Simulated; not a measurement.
**Band gap of SnSe2 (layers cut from the bulk crystal) from density functionals to GW**

Which level of theory is worth its cost for the gap of SnSe2 (layers cut from the bulk crystal)?

Program: an electronic-structure code. Level of theory: density functionals, hybrids and G0W0, plane waves, PAW. Results are calculated unless marked as measured.

### Step 1. Set-up

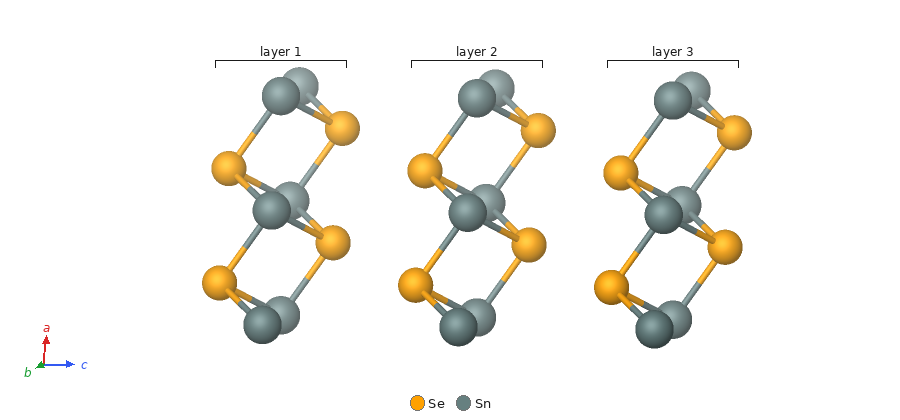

The cell as given, from the side, with the c axis across the page (selenium orange, tin teal). 2×1×1 cells are drawn. Some periodic images of atoms are drawn too.

The cell holds 9 atoms: 6 Se and 3 Sn. Its edges and angles: a = 3.840 Å, b = 3.840 Å, c = 53.500 Å, α = 90.0°, β = 90.0°, γ = 120.0°. It derives from SnSe2. Regions: layer 1, 3 atoms (2 Se and 1 Sn); layer 2, 3 atoms (2 Se and 1 Sn); layer 3, 3 atoms (2 Se and 1 Sn). Vacuum lies along c.

The structure was relaxed with PBE-D3(BJ). At the settings of the band run the largest force is still 0.10 eV/Å. The runs that relaxed it are not among those shown. The Coulomb interaction is cut off across the vacuum.

### Step 2. PBE on the 6×6×1 mesh

Levels along a band path, at the cheap level, show where the edges lie and whether the meshes to come will hold them.

This step: DFT, PBE, plane waves, PAW; PAW set soft_1.

Input file input.yaml:

```yaml
crystal:
  lattice:
    - [3.8397906219, 0.0, 0.0]
    - [-1.9198953109, 3.3253562237, 0.0]
    - [0.0, 0.0, 53.5]
  atoms:
    - { symbol: Se, position: [0.3333333333, 0.6666666667, 0.3582045063] }
    - { symbol: Sn, position: [0.0, 0.0, 0.3879861572] }
    - { symbol: Se, position: [0.6666666667, 0.3333333333, 0.4177714918] }
    - { symbol: Se, position: [0.3333333333, 0.6666666667, 0.4702486974] }
    - { symbol: Sn, position: [0.0, 0.0, 0.5] }
    - { symbol: Se, position: [0.6666666667, 0.3333333333, 0.5297513026] }
    - { symbol: Se, position: [0.3333333333, 0.6666666667, 0.5822285082] }
    - { symbol: Sn, position: [0.0, 0.0, 0.6120138428] }
    - { symbol: Se, position: [0.6666666667, 0.3333333333, 0.6417954937] }
  periodic: [true, true, false]
kpoints:
  mp_grid: { grid: [6, 6, 1] }
  band_path:
    path:
      - [0, 0, 0]
      - [0.5, 0, 0]
      - [0.3333333333333, 0.3333333333333, 0]
      - [0, 0, 0]
    npoints: 10
hamiltonian:
  xc: pbe
  pseudopotentials: { kind: paw, paw: { folder: soft_1 } }
scf:
  occupations: { method: fermi_dirac, width: 0.02 }
  n_extra_bands: 7
output:
  eigenvalues: true
  forces: true
  stress: true
  write_density: true
  write_potential: true
  elf: true
  volumetric_format: npy
```

Run with:

```
> dft run input.yaml --threads 2 --pin off --max-ram 92160MiB --backend cuda --events-out ev --progress --plain --runs-dir out --devices 1 --max-vram 13GiB
```

Numbers of over 12 decimals in the logs are rounded to 6 here.

The log of the run:

```text
scf.n_extra_bands = 7 over 69 filled bands (N_el = 138.0): the run solves 76 bands
GPUs: using 1 of 1 available (devices: 1).
Engine: dft, x86_64-unknown-linux-gnu
Pseudopotentials: kind: paw
Pseudopotential: Se, paw, valence charge 16, recommended cutoff 420 eV (normal), soft_1/Se.paw
Pseudopotential: Sn, paw, valence charge 14, recommended cutoff 420 eV (normal), soft_1/Sn.paw
Functional definition: PBE
  parameter kappa = 0.804
  parameter beta = 0.066725
  exchange = pbe_x(kappa = kappa, mu = beta*pi^2/3)
  correlation = pbe_c(beta = beta)
device memory: the entry about to start is reckoned to put 4.9 GiB on a device that reports 60.4 GiB free (of which the cap on the GPU budget leaves the run 13.0 GiB)
GPU FFT provider: cuFFT
GPU libraries: cuBLAS 13.8.2, cuFFT 12.4.0, cuSOLVER 12.3.4
Crystal: 9 atoms, lattice volume = 683.124 Å³
Basis set: ecut = 420 eV, 13319 PW (Γ), exchange–correlation on 54×54×720 points (8 copies of the dense FFT grid, shifted against one another)
Bands: 76, of which v1, the nominal top of the filled ones, is band 69 counted from 1 (68 counted from 0)
Symmetry: 12 space group operations
Space group: P-3m1 (ITA 164), of the structure as read, at distance tolerance 8.8e-5 Å
k-points: 7 of 36
Non-local potential: Se, projectors of the file, l = 0: 2, l = 1: 2, l = 2: 3, l = 3: 1
Non-local potential: Sn, projectors of the file, l = 0: 2, l = 1: 2, l = 2: 2, l = 3: 1
PAW form: soft (Blöchl's): semilocal exchange-correlation on the pseudo side does not see the compensation charge
PAW one-centre angular grid: Se, 590 points (default); XC on 64 Gauss nodes
PAW one-centre angular grid: Sn, 590 points (default); XC on 64 Gauss nodes
Initial density: superposition of atomic densities (neutral atoms: chi_scale 0, normalization atom)
Initial wavefunctions: pseudopotential atomic-orbital guess
GPU buffer pool allocated for 262440 grid points (all kernels)
GPU transforms: local potential and band sums: pruned to the plane-wave sphere, on 25×25×360
Functional: x = pbe(κ = 0.804, μ = 0.219515), c = pbe(β = 0.066725)
iter 1 solved again at ethr=2.16e-3 eV; its pass at ethr=3.10e-3 eV (dr2=2.99e0 eV) is discarded
SCF iter   1: F=—  HF=-50891.090229 eV  |F-HF|=—  |Δ(HF+E_count)|=         —  Δρ=1.72e-2  dr2=3.01e0  ethr=2.16e-3  ⟨swp⟩=1.9  Hψ=3357  notcnv=0
preconditioner: auto → Resta (q_TF=auto, 2.090 Å⁻¹)  ε∞=1.8  [insulator: Δε(μ)=0.980 eV  Ē_g=14.226 eV  σ=0.020 eV  W_gap=1.00  n_scr=124 (ndim 8)  ℏωp=12.5 eV  f_vac=0.653  D(μ)=0.00/eV (n_scr^D=0)  ε∞_Penn≈1.8  vacuum switching on, ρ_ref=1.5e-2 e/Å³]
SCF iter   2: F=—  HF=-50890.335502 eV  |F-HF|=—  |Δ(HF+E_count)|=   7.55e-1  Δρ=7.58e-3  dr2=3.74e-1  ethr=2.16e-3  ⟨swp⟩=4.1  Hψ=944  notcnv=0
SCF iter   3: F=—  HF=-50890.300895 eV  |F-HF|=—  |Δ(HF+E_count)|=   3.46e-2  Δρ=3.87e-3  dr2=9.72e-2  ethr=2.71e-4  ⟨swp⟩=3.4  Hψ=929  notcnv=0  defer=10
SCF iter   4: F=—  HF=-50890.333831 eV  |F-HF|=—  |Δ(HF+E_count)|=   3.29e-2  Δρ=1.95e-3  dr2=3.74e-1  ethr=7.04e-5  ⟨swp⟩=4.9  Hψ=874  notcnv=0  defer=10  recentre
SCF iter   5: F=—  HF=-50890.302307 eV  |F-HF|=—  |Δ(HF+E_count)|=   3.15e-2  Δρ=8.20e-4  dr2=1.93e-2  ethr=7.04e-5  ⟨swp⟩=4.0  Hψ=846  notcnv=0  defer=10
SCF iter   6: F=—  HF=-50890.301433 eV  |F-HF|=—  |Δ(HF+E_count)|=   8.74e-4  Δρ=1.72e-4  dr2=1.75e-4  ethr=1.40e-5  ⟨swp⟩=3.0  Hψ=854  notcnv=0  defer=10
SCF iter   7: F=—  HF=-50890.301462 eV  |F-HF|=—  |Δ(HF+E_count)|=   2.96e-5  Δρ=6.67e-5  dr2=4.97e-5  ethr=1.27e-7  ⟨swp⟩=3.6  Hψ=1217  notcnv=0  defer=10
SCF iter   8: F=—  HF=-50890.301920 eV  |F-HF|=—  |Δ(HF+E_count)|=   4.57e-4  Δρ=3.02e-5  dr2=9.93e-6  ethr=3.60e-8  ⟨swp⟩=2.4  Hψ=720  notcnv=0  defer=10
SCF iter   9: F=—  HF=-50890.301923 eV  |F-HF|=—  |Δ(HF+E_count)|=   3.13e-6  Δρ=5.74e-6  dr2=4.45e-7  ethr=7.20e-9  ⟨swp⟩=3.0  Hψ=831  notcnv=0  defer=10
SCF iter  10: F=-50890.301923 eV  HF=-50890.301923 eV  |F-HF|=4.71e-8  |Δ(HF+E_count)|=   2.77e-7  Δρ=2.22e-6  dr2=3.16e-8  ethr=7.25e-11  ⟨swp⟩=24.0  Hψ=5988  notcnv=0
SCF 1 converged in 10 iterations: F = -50890.301923 eV  dr2 = 3.16e-8
[...]
device memory: the entry about to start is reckoned to put 3.5 GiB on a device that reports 63.5 GiB free (of which the cap on the GPU budget leaves the run 13.0 GiB)
NSCF: frozen V_eff on 31 k-points
SCF converged after 10 iterations
Free energy (F): -50890.301923 eV
Harris-Foulkes:  -50890.301923 eV  (|F-HF|=4.71e-8)
Internal energy: -50890.301923 eV  (E = F + TS)
E sigma→0 (E₀):  -50890.301923 eV
Fermi energy:    -5.579627 eV
--- Per-component energies (eV) ---
  E_band       = -4503.014774
  E_kinetic    = 1168.773068
  E_local      = -1032097.032199  (includes V_loc(G=0)·N_el)
  E_nonlocal   = -1690.787871
  E_hartree    = 515502.885504
  E_xc         = -886.073496
  E_vxc        = -780.641897  (∫ρ·V_xc dr)
  E_paw        = -25895.114984  (= ΣΔE_a)
  E_vpaw       = -2109.067035  (= ΣTr[D̂ρ^β])
  E_aug_tail   = -0.001395  (compensation charges beyond the density's cutoff)
  E_ewald      = 493007.049449
  E_smearing   = -0.000000  (= −TS)
  E_closure    = -0.000000  (closes the sum)
  Σ components = -50890.301923   (vs F -50890.301923, Δ=0.00e0)
--- Forces (eV/Å), atoms counted from 1 ---
  atom   1  Se     0.00000000    -0.00000000    -0.09718964
  atom   2  Sn     0.00000000     0.00000000    -0.06794163
  atom   3  Se    -0.00000000     0.00000000    -0.02535661
  atom   4  Se     0.00000000    -0.00000000     0.00693758
  atom   5  Sn     0.00000000     0.00000000     0.00000000
  atom   6  Se    -0.00000000     0.00000000    -0.00693758
  atom   7  Se     0.00000000    -0.00000000     0.02535661
  atom   8  Sn    -0.00000000     0.00000000     0.06794163
  atom   9  Se    -0.00000000     0.00000000     0.09718964
  max |Σ_I F_I| component: 2.78e-17 eV/Å
--- 2D stress c σ (N/m, compression-positive) ---
        3.820270      -0.000000       0.000000
       -0.000000       3.820270       0.000000
        0.000000       0.000000       0.000000
  P = ½ c Tr σ = 3.8203 N/m
--- Band table (eV; the first three rows and the last of 7) ---
  k-point 0: bands = [... 65 lower, -6.1039, -6.1039, -6.0432, -6.0432, -4.8029, -4.1728, -3.6004, -2.9411, ... 3 higher]
  k-point 1: bands = [... 65 lower, -6.2122, -6.0410, -6.0063, -5.9293, -4.0181, -3.7987, -3.5934, -2.2540, ... 3 higher]
  k-point 2: bands = [... 65 lower, -6.4776, -6.3349, -6.2474, -6.0742, -4.9690, -4.6287, -4.4049, -1.9807, ... 3 higher]
  k-point 6: bands = [... 65 lower, -6.8671, -6.8671, -6.3423, -6.3423, -4.7629, -4.2442, -3.7311, -1.3033, ... 3 higher]
```

It took 12 s on 1 × NVIDIA H100 80GB HBM3 (shared by 6 runs) with 2 threads of AMD EPYC 7R13 (Zen 3), shared host; peak memory 1.3 GiB.

This step gave:

- filled bands: 69
- gap: 0.6444 eV
- valence top at: k = (0.100, 0.100, 0.000)
- conduction bottom at: M
- least direct gap: 0.9275 eV
- cell height: 53.5 Å
- thickness between outer atoms: 15.17 Å
- ionisation potential (top face): 5.888 eV
- electron affinity (top face): 5.243 eV

The gap is indirect, with the least direct gap 0.28 eV higher.

### Step 3. PBE+SOC on the 6×6×1 mesh

The many-body steps leave out spin-orbit coupling, so its effect is taken from a two-component run, with twice the bands.

This step: DFT, PBE with spin-orbit coupling, plane waves, PAW; PAW set soft_1.

input.yaml, as its differences from that of step 2:

```diff
@@ -20,13 +20,17 @@
     path:
-      - [0, 0, 0]
-      - [0.5, 0, 0]
-      - [0.3333333333333, 0.3333333333333, 0]
-      - [0, 0, 0]
-    npoints: 10
+      - [0.0, 0.0, 0.0]
+      - [0.5, 0.0, 0.0]
+      - [0.3333333333, 0.3333333333, 0.0]
+      - [0.1, 0.1, 0.0]
+      - [0.45, 0.0, 0.0]
+    npoints: 1
 hamiltonian:
   xc: pbe
-  pseudopotentials: { kind: paw, paw: { folder: soft_1 } }
+  pseudopotentials: { kind: paw_fr, paw: { folder: soft_1 } }
 scf:
   occupations: { method: fermi_dirac, width: 0.02 }
-  n_extra_bands: 7
+  n_extra_bands: 14
+magnetization:
+  noncollinear: true
+  spin_orbit: true
 output:
```

The log of the run:

```text
[...]
GPUs: using 1 of 1 available (devices: 1).
[...]
non-collinear run that drives no moment, with spin-orbit: no starting moment large enough to seed its density (crystal.atoms[].spin), no starting occupations that ask for one, no magnetisation constraint and no magnetic field, so the semilocal B_xc is pinned to zero
[...]
GPU FFT provider: cuFFT
GPU libraries: cuBLAS 13.8.2, cuFFT 12.4.0, cuSOLVER 12.3.4
Crystal: 9 atoms, lattice volume = 683.124 Å³
Basis set: ecut = 420 eV, 13319 PW (Γ), exchange–correlation on 54×54×720 points (8 copies of the dense FFT grid, shifted against one another)
Bands: 152, of which v1, the nominal top of the filled ones, is band 138 counted from 1 (137 counted from 0)
Symmetry: 12 space group operations + 12 with time reversal
[...]
k-points: 7 of 36
[...]
atom   5  Sn     0.00000000    -0.00000000     0.00000000
  atom   6  Se    -0.00000000     0.00000000    -0.00293420
  atom   7  Se     0.00000000    -0.00000000     0.02121284
  atom   8  Sn    -0.00000000    -0.00000000     0.06749557
  atom   9  Se    -0.00000000     0.00000000     0.10207887
  max |Σ_I F_I| component: 1.39e-17 eV/Å
--- 2D stress c σ (N/m, compression-positive) ---
        3.901462      -0.000000       0.000000
        0.000000       3.901462       0.000000
        0.000000       0.000000       0.000000
  P = ½ c Tr σ = 3.9015 N/m
--- Band table (eV; the first three rows and the last of 7) ---
  k-point 0: bands = [... 134 lower, -5.9660, -5.9660, -5.9055, -5.9055, -4.7841, -4.7841, -4.1555, -4.1555, ... 10 higher]
  k-point 1: bands = [... 134 lower, -6.0109, -6.0109, -5.8519, -5.8519, -4.0144, -4.0144, -3.7929, -3.7929, ... 10 higher]
  k-point 2: bands = [... 134 lower, -6.2021, -6.2021, -6.0408, -6.0408, -4.9559, -4.9559, -4.6173, -4.6173, ... 10 higher]
  k-point 6: bands = [... 134 lower, -6.3846, -6.3846, -6.2972, -6.2972, -4.7560, -4.7560, -4.2380, -4.2380, ... 10 higher]
[key lines of the parts left out:]
SCF converged after 11 iterations
Magnetization: |M| = 0.0000 μB,  M = (+0.0000, +0.0000, +0.0000) μB
Free energy (F): -50897.720953 eV
Fermi energy:    -5.532337 eV
```

It took 15 s on 1 × NVIDIA H100 80GB HBM3 (shared by 6 runs) with 2 threads; peak memory 1.9 GiB.

Numbers from this step:

| Quantity | Value |
| --- | --- |
| gap | 0.6265 eV |
| valence top at | k = (0.000, 0.167, 0.000) |
| conduction bottom at | M |
| least direct gap | 0.9360 eV |
| cell height | 53.5 Å |
| thickness between outer atoms | 15.17 Å |
| ionisation potential (top face) | 5.852 eV |
| electron affinity (top face) | 5.225 eV |

The gap stands −0.02 eV against PBE.

### Step 4. HSE06 on the 6×6×1 mesh

HSE06 mixes in a quarter of exact exchange at short range. Exchange couples all pairs of k points, which makes a full band path dear, so levels are read on the mesh and at chosen points.

This step: DFT, HSE06, plane waves, PAW; PAW set soft_1.

input.yaml, as its differences from that of step 3:

```diff
@@ -27,17 +27,8 @@
 hamiltonian:
-  xc: pbe
-  pseudopotentials: { kind: paw_fr, paw: { folder: soft_1 } }
+  xc: hse06
+  pseudopotentials: { kind: paw, paw: { folder: soft_1 } }
 scf:
-  occupations: { method: fermi_dirac, width: 0.02 }
-  n_extra_bands: 14
-magnetization:
-  noncollinear: true
-  spin_orbit: true
+  occupations: { method: fixed }
+  n_extra_bands: 7
 output:
   eigenvalues: true
-  forces: true
-  stress: true
-  write_density: true
-  write_potential: true
-  elf: true
-  volumetric_format: npy
```

The log of the run:

```text
[...]
GPUs: using 1 of 1 available (devices: 1).
[...]
davidson cushion auto → on  (no smearing: the cushion is to keep the highest requested band from converging to the state above it; pin scf.eigensolver.cushion to override)
[...]
GPU FFT provider: cuFFT
GPU libraries: cuBLAS 13.8.2, cuFFT 12.4.0, cuSOLVER 12.3.4
Crystal: 9 atoms, lattice volume = 683.124 Å³
Basis set: ecut = 420 eV, 13319 PW (Γ)
[...]
k-point 0: bands = [... 65 lower, -6.6514, -6.6514, -6.5827, -6.5827, -4.6211, -3.9954, -3.3772, -2.6768, ... 3 higher]
  k-point 1: bands = [... 65 lower, -6.7656, -6.5838, -6.5638, -6.4600, -3.8279, -3.5875, -3.3609, -1.9558, ... 3 higher]
  k-point 2: bands = [... 65 lower, -7.0565, -6.9143, -6.8105, -6.6200, -4.8624, -4.5005, -4.2561, -1.6634, ... 3 higher]
  k-point 6: bands = [... 65 lower, -7.5016, -7.5016, -6.9291, -6.9291, -4.6296, -4.0574, -3.4821, -0.9588, ... 3 higher]
  the weakly bound empty levels are not read free of the cell's end (exact_exchange)
[key lines of the parts left out:]
Free energy (F): -50911.636851 eV
Fermi energy:    -6.459985 eV
```

Wall time 2 min (1 × NVIDIA H100 80GB HBM3 (shared by 6 runs) with 2 threads); peak memory 2.5 GiB; 2.9 min of CPU time.

This step gave:

```
gap                             : 1.272 eV
valence top at                  : k = (0.100, 0.100, 0.000)
conduction bottom at            : M
least direct gap                : 1.562 eV
ionisation potential (top face) : 6.434 eV
electron affinity (top face)    : 5.162 eV
```

The gap stands +0.63 eV against PBE.

(Part 1 of 2 ends here.)

[Paths, hosts, dates, memory and timing lines, banners, echoed tables and standing remarks are left out of the program output.]

[Logs are printed without paths, hosts, clocks, repeated set-up lines and the standing remarks that a program may print on its own settings, such as how far it seeks lower states.]

[Runs of the session that timed out or met a known fault of the program may be left out.]

[Cells called generated may have been cut or substituted from an entry of the Crystallography Open Database or the Materials Project.]

[Hosts, paths, dates, database ids (printed as entryN), source tags and the programs' standing remarks are cut or masked in the printed files.]
